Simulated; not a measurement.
# Mn₃SnN: which moments are parallel?

Mn₃SnN (space group Pm3̄m, No. 221). Collinear spins, PBEsol. Red arrows stand for moments up, blue ones for moments down; the arrows' direction in space is only a way to draw them. Other atoms are drawn small. Thin lines mark a cell that repeats in the calculation.

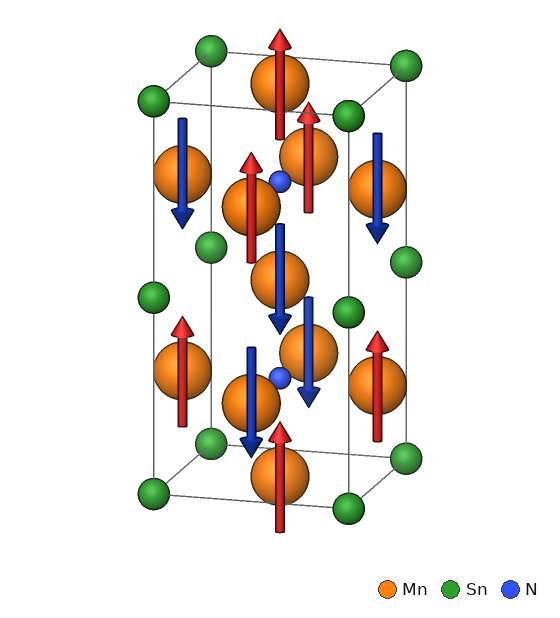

The Mn atoms carry 2.18 to 2.49 μB each, as the program attributes them to the atoms. Counted once each, as many moments point up as down, so the order is antiferromagnetic; the picture shows some atoms more than once. One run doesn't tell whether another order has a lower energy.

Run time: 32 s on 4 threads of Arm Neoverse V1, shared host (SCF, PBEsol, spin-polarised, Mn3SnN, 10 atoms, k-mesh 10×10×5, cutoff 420 eV).
